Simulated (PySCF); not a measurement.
# Property calculation of CH₅P₂ (charge −1) (part 1 of 2)

- system: CH₅P₂, charge −1, SMILES [PH-]CP
- method: rSCAN/cc-pV(T+d)Z, RKS (PySCF 2.14.0)

The geometry was optimised with HF/STO-3G.

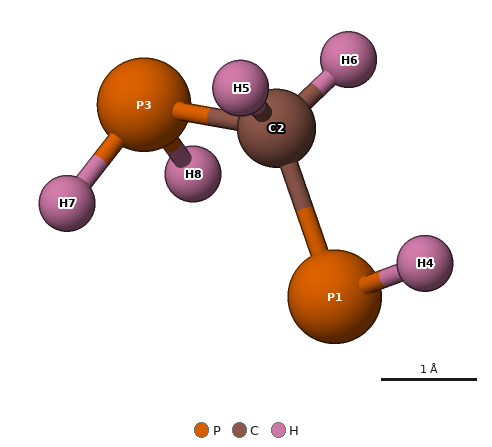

Figure 1. The structure (ball-and-stick view, seen at a tilt; atoms are numbered from 1 in the order of the input).

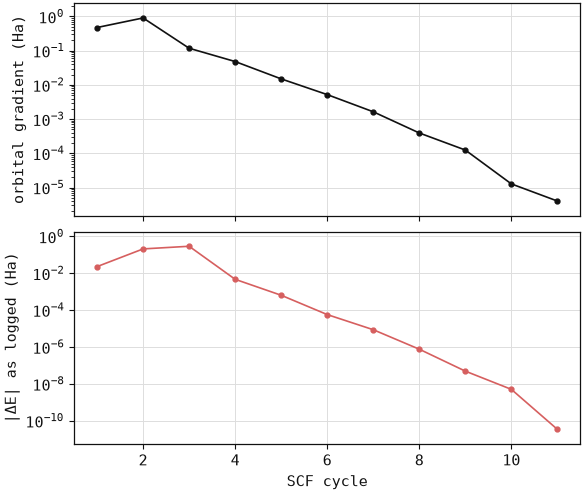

Figure 2. Convergence of the self-consistent field: orbital gradient and size of the energy change against the SCF cycle. The residual falls almost steadily, with no more than small rises.

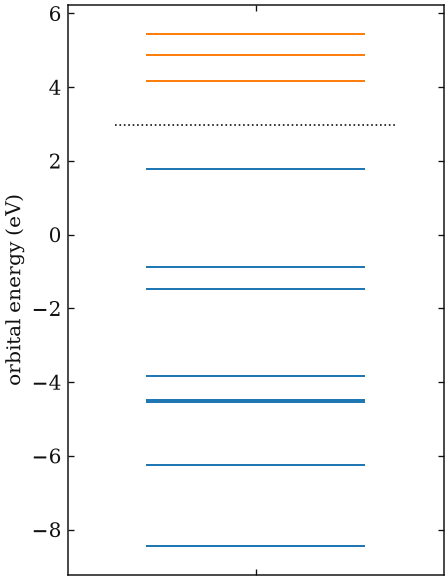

Figure 3. Orbital energies near the frontier; the dotted line parts filled from empty levels, and levels within 0.02 eV of each other stand side by side. Highest filled 1.79 eV, lowest empty 4.17 eV, 2.38 eV apart.

The input that produced these results follows, with the program's output.

## The input (calc.py)
```python
import numpy
from pyscf import gto, scf, dft, lo

mol = gto.M(
    atom=[
    ('P', (-1.353463, -0.163737, -0.988377)),
    ('C', (0.052969, 0.541915, 0.043460)),
    ('P', (1.069046, -0.730484, 0.936586)),
    ('H', (-1.739524, 1.113704, -1.419502)),
    ('H', (0.788369, 1.120475, -0.524903)),
    ('H', (-0.261605, 1.234867, 0.830719)),
    ('H', (1.282970, -1.592120, -0.123399)),
    ('H', (0.032750, -1.491547, 1.445341)),
],
    charge=-1,
    verbose=4,
    spin=0,
    max_memory=1860,
    basis='cc-pv(t+d)z',
)

myscf = dft.RKS(mol, xc='rscan')
myscf.kernel()

energy = myscf.e_tot
print('E(%s) = %.9f' % ('RSCAN', energy))
myscf.analyze()
quad = myscf.quad_moment()
occ = myscf.mo_coeff[:, myscf.mo_occ > 0]
iaos = lo.vec_lowdin(lo.iao.iao(mol, occ), myscf.get_ovlp())
c = iaos.T @ myscf.get_ovlp() @ occ
pop_iao, q_iao = scf.hf.mulliken_pop(lo.iao.reference_mol(mol), (c * myscf.mo_occ[myscf.mo_occ > 0]) @ c.T, numpy.eye(c.shape[0]), verbose=0)
print('IAO charges', numpy.round(q_iao, 4))
```

Run as:
```bash
OMP_NUM_THREADS=1 python calc.py
```

## Output
```
PySCF version 2.14.0

[INPUT] num. atoms = 8
[INPUT] num. electrons = 42
[INPUT] charge = -1
[INPUT] spin (= nelec alpha-beta = 2S) = 0
[INPUT] symmetry False subgroup None
[INPUT] Mole.unit = angstrom
[INPUT] Symbol           X                Y                Z      unit          X                Y                Z       unit  Magmom
[INPUT]  1 P     -1.353463000000  -0.163737000000  -0.988377000000 AA   -2.557674389732  -0.309418086458  -1.867761837819 Bohr   0.0
[INPUT]  2 C      0.052969000000   0.541915000000   0.043460000000 AA    0.100096903092   1.024070932794   0.082127497374 Bohr   0.0
[INPUT]  3 P      1.069046000000  -0.730484000000   0.936586000000 AA    2.020204154562  -1.380414698377   1.769891032102 Bohr   0.0
[INPUT]  4 H     -1.739524000000   1.113704000000  -1.419502000000 AA   -3.287223947108   2.104595543833  -2.682470013272 Bohr   0.0
[INPUT]  5 H      0.788369000000   1.120475000000  -0.524903000000 AA    1.489801495097   2.117390879422  -0.991922911963 Bohr   0.0
[INPUT]  6 H     -0.261605000000   1.234867000000   0.830719000000 AA   -0.494361802817   2.333560430263   1.569831396473 Bohr   0.0
[INPUT]  7 H      1.282970000000  -1.592120000000  -0.123399000000 AA    2.424461926033  -3.008670757443  -0.233190314045 Bohr   0.0
[INPUT]  8 H      0.032750000000  -1.491547000000   1.445341000000 AA    0.061888530580  -2.818615331917   2.731298646605 Bohr   0.0

nuclear repulsion = 137.527735678015
number of shells = 27
number of NR pGTOs = 250
number of NR cGTOs = 178
basis = cc-pv(t+d)z
ecp = {}

******** <class 'pyscf.dft.rks.RKS'> ********
method = RKS
initial guess = minao
damping factor = 0
level_shift factor = 0
DIIS = <class 'pyscf.scf.diis.CDIIS'>
diis_start_cycle = 1
diis_space = 8
diis_damp = 0
SCF conv_tol = 1e-09
SCF conv_tol_grad = None
SCF max_cycles = 50
direct_scf = True
direct_scf_tol = 1e-13
XC library pyscf.dft.libxc version 7.0.0
    S. Lehtola, C. Steigemann, M. J.T. Oliveira, and M. A.L. Marques.,  SoftwareX 7, 1–5 (2018)
XC functionals = rscan
radial grids:
    Treutler-Ahlrichs [JCP 102, 346 (1995); DOI:10.1063/1.469408] (M4) radial grids

becke partition: Becke, JCP 88, 2547 (1988); DOI:10.1063/1.454033
pruning grids: <function nwchem_prune>
grids dens level: 3
symmetrized grids: False
atomic radii adjust function: <function treutler_atomic_radii_adjust>
small_rho_cutoff = 0
Set gradient conv threshold to 3.16228e-05
Initial guess from minao.
tot grids = 101520
init E= -723.877789204359
  HOMO = -0.21021563174499  LUMO = -0.0616537744788168  gap/eV = 4.04257
cycle= 1 E= -723.854905449336  delta_E= 0.0229  |g|= 0.476  |ddm|= 4.94
  HOMO = 0.162537422943233  LUMO = 0.188073558478159  gap/eV = 0.69487
cycle= 2 E= -723.646361277742  delta_E= 0.209  |g|= 0.906  |ddm|= 3.68
  HOMO = 0.0674344867356762  LUMO = 0.169459107184194  gap/eV = 2.77623
cycle= 3 E= -723.937607529638  delta_E= -0.291  |g|= 0.118  |ddm|= 2.49
  HOMO = 0.0674847546224697  LUMO = 0.151475344060394  gap/eV = 2.28550
cycle= 4 E= -723.942292300795  delta_E= -0.00468  |g|= 0.0482  |ddm|= 0.36
  HOMO = 0.0659910589796624  LUMO = 0.153683173706158  gap/eV = 2.38622
cycle= 5 E= -723.942930636901  delta_E= -0.000638  |g|= 0.015  |ddm|= 0.0964
  HOMO = 0.0664873613913173  LUMO = 0.15332328611858  gap/eV = 2.36293
cycle= 6 E= -723.942987705615  delta_E= -5.71e-05  |g|= 0.00521  |ddm|= 0.0289
  HOMO = 0.0657813057675263  LUMO = 0.153475003020944  gap/eV = 2.38627
cycle= 7 E= -723.94299632097  delta_E= -8.62e-06  |g|= 0.00164  |ddm|= 0.0131
  HOMO = 0.0659066513609474  LUMO = 0.153425379290375  gap/eV = 2.38151
cycle= 8 E= -723.942997075314  delta_E= -7.54e-07  |g|= 0.000394  |ddm|= 0.00337
  HOMO = 0.0658847647108196  LUMO = 0.153411342172159  gap/eV = 2.38172
cycle= 9 E= -723.942997124004  delta_E= -4.87e-08  |g|= 0.000125  |ddm|= 0.000815
  HOMO = 0.0658801879432236  LUMO = 0.153408300235874  gap/eV = 2.38176
cycle= 10 E= -723.942997129003  delta_E= -5e-09  |g|= 1.28e-05  |ddm|= 0.000211
  HOMO = 0.0658791342564449  LUMO = 0.153408150212755  gap/eV = 2.38179
cycle= 11 E= -723.942997129036  delta_E= -3.37e-11  |g|= 4.04e-06  |ddm|= 2.45e-05
  HOMO = 0.0658800881478037  LUMO = 0.153408659952753  gap/eV = 2.38177
Extra cycle  E= -723.942997129035  delta_E= 1.14e-12  |g|= 5.41e-06  |ddm|= 1.45e-05
converged SCF energy = -723.942997129035
E(RSCAN) = -723.942997129
**** SCF Summaries ****
Total Energy =                        -723.942997129035348
Nuclear Repulsion Energy =             137.527735678015063
One-electron Energy =                -1280.857359850389685
Two-electron Energy =                  419.386627043339388
Two-electron Coulomb Energy =          473.481586440443380
DFT Exchange-Correlation Energy =      -54.094959397103985
HOMO-LUMO gap [eV] =                     2.381773755163755
**** MO energy ****
MO #1   energy= -76.5943542829511  occ= 2
MO #2   energy= -76.5012433225025  occ= 2
MO #3   energy= -9.86724962272815  occ= 2
MO #4   energy= -6.29373618601182  occ= 2
MO #5   energy= -6.19927224364284  occ= 2
MO #6   energy= -4.44030203835522  occ= 2
MO #7   energy= -4.44002196197596  occ= 2
MO #8   energy= -4.43572913133145  occ= 2
MO #9   energy= -4.34811511552985  occ= 2
MO #10  energy= -4.34471062990201  occ= 2
MO #11  energy= -4.34000152264635  occ= 2
MO #12  energy= -0.521312587915295 occ= 2
MO #13  energy= -0.39752828091286  occ= 2
MO #14  energy= -0.309882466114631 occ= 2
MO #15  energy= -0.229170507637603 occ= 2
MO #16  energy= -0.166573281306606 occ= 2
MO #17  energy= -0.165323270361297 occ= 2
MO #18  energy= -0.140791149007105 occ= 2
MO #19  energy= -0.0539675517456395 occ= 2
MO #20  energy= -0.0318211886732929 occ= 2
MO #21  energy= 0.0658800881478037 occ= 2
MO #22  energy= 0.153408659952753  occ= 0
MO #23  energy= 0.179302105306698  occ= 0
MO #24  energy= 0.199806723620782  occ= 0
MO #25  energy= 0.222478492639473  occ= 0
MO #26  energy= 0.239209539242526  occ= 0
MO #27  energy= 0.242540929447512  occ= 0
MO #28  energy= 0.253070833244275  occ= 0
MO #29  energy= 0.34841482018302   occ= 0
MO #30  energy= 0.365866077683717  occ= 0
MO #31  energy= 0.375749974495402  occ= 0
MO #32  energy= 0.387978419241423  occ= 0
MO #33  energy= 0.398048972534893  occ= 0
MO #34  energy= 0.420153657055943  occ= 0
MO #35  energy= 0.437439749406803  occ= 0
MO #36  energy= 0.451792218385608  occ= 0
MO #37  energy= 0.465032125051453  occ= 0
MO #38  energy= 0.494320108740228  occ= 0
MO #39  energy= 0.499126911987434  occ= 0
MO #40  energy= 0.517288106058077  occ= 0
MO #41  energy= 0.527537507452852  occ= 0
MO #42  energy= 0.533562642134709  occ= 0
MO #43  energy= 0.564982917220181  occ= 0
MO #44  energy= 0.585995343176069  occ= 0
MO #45  energy= 0.609301288908936  occ= 0
MO #46  energy= 0.621037195417328  occ= 0
MO #47  energy= 0.628606294833318  occ= 0
MO #48  energy= 0.675377403429891  occ= 0
MO #49  energy= 0.716958967003515  occ= 0
MO #50  energy= 0.739863810961905  occ= 0
MO #51  energy= 0.77942918120114   occ= 0
MO #52  energy= 0.804664774323285  occ= 0
MO #53  energy= 0.815259787289202  occ= 0
MO #54  energy= 0.870411932754682  occ= 0
MO #55  energy= 0.871546849161294  occ= 0
MO #56  energy= 0.928015354597441  occ= 0
MO #57  energy= 0.963679744107983  occ= 0
MO #58  energy= 1.02544787955544   occ= 0
MO #59  energy= 1.0368567917044    occ= 0
MO #60  energy= 1.07528940089637   occ= 0
MO #61  energy= 1.0800503370207    occ= 0
MO #62  energy= 1.12402955615772   occ= 0
MO #63  energy= 1.13484800961517   occ= 0
MO #64  energy= 1.17454840151593   occ= 0
MO #65  energy= 1.2105457690341    occ= 0
MO #66  energy= 1.22847139941218   occ= 0
MO #67  energy= 1.25073414524048   occ= 0
MO #68  energy= 1.26346079917094   occ= 0
MO #69  energy= 1.34221092506244   occ= 0
MO #70  energy= 1.35824982819229   occ= 0
MO #71  energy= 1.36152782984936   occ= 0
MO #72  energy= 1.39400762107717   occ= 0
MO #73  energy= 1.41134028629122   occ= 0
MO #74  energy= 1.46254627769084   occ= 0
MO #75  energy= 1.46788387232281   occ= 0
MO #76  energy= 1.50475120497666   occ= 0
MO #77  energy= 1.50930107957341   occ= 0
MO #78  energy= 1.53592968114947   occ= 0
MO #79  energy= 1.56311718191809   occ= 0
MO #80  energy= 1.5701637387252    occ= 0
MO #81  energy= 1.62505627647864   occ= 0
MO #82  energy= 1.63763141348092   occ= 0
MO #83  energy= 1.67550897995579   occ= 0
MO #84  energy= 1.70016926284586   occ= 0
MO #85  energy= 1.72012018107032   occ= 0
MO #86  energy= 1.74475232865997   occ= 0
MO #87  energy= 1.80499226355944   occ= 0
MO #88  energy= 1.8104389547055    occ= 0
MO #89  energy= 1.84572260031965   occ= 0
MO #90  energy= 1.8521994805648    occ= 0
MO #91  energy= 1.87641102330278   occ= 0
MO #92  energy= 1.90060973792256   occ= 0
MO #93  energy= 1.93093159391537   occ= 0
MO #94  energy= 1.95584711601269   occ= 0
MO #95  energy= 2.00097671147036   occ= 0
MO #96  energy= 2.03200659951801   occ= 0
MO #97  energy= 2.03242906135669   occ= 0
MO #98  energy= 2.08809857884972   occ= 0
MO #99  energy= 2.18438827349732   occ= 0
MO #100 energy= 2.31625087537415   occ= 0
MO #101 energy= 2.31803143203095   occ= 0
MO #102 energy= 2.38694917644711   occ= 0
MO #103 energy= 2.4871185724832    occ= 0
MO #104 energy= 2.52645904126478   occ= 0
MO #105 energy= 2.54259344754725   occ= 0
MO #106 energy= 2.63182855378596   occ= 0
MO #107 energy= 2.66947325866748   occ= 0
MO #108 energy= 2.83230535915072   occ= 0
MO #109 energy= 2.88385425906137   occ= 0
MO #110 energy= 2.92283491571385   occ= 0
MO #111 energy= 2.99365967127286   occ= 0
```

Timing: the PySCF run behind this (8 atoms in its input) took 96 s on one thread of Intel Xeon at 2.5 GHz (Skylake/Cascade Lake). The host was shared with other jobs, which can slow a run.
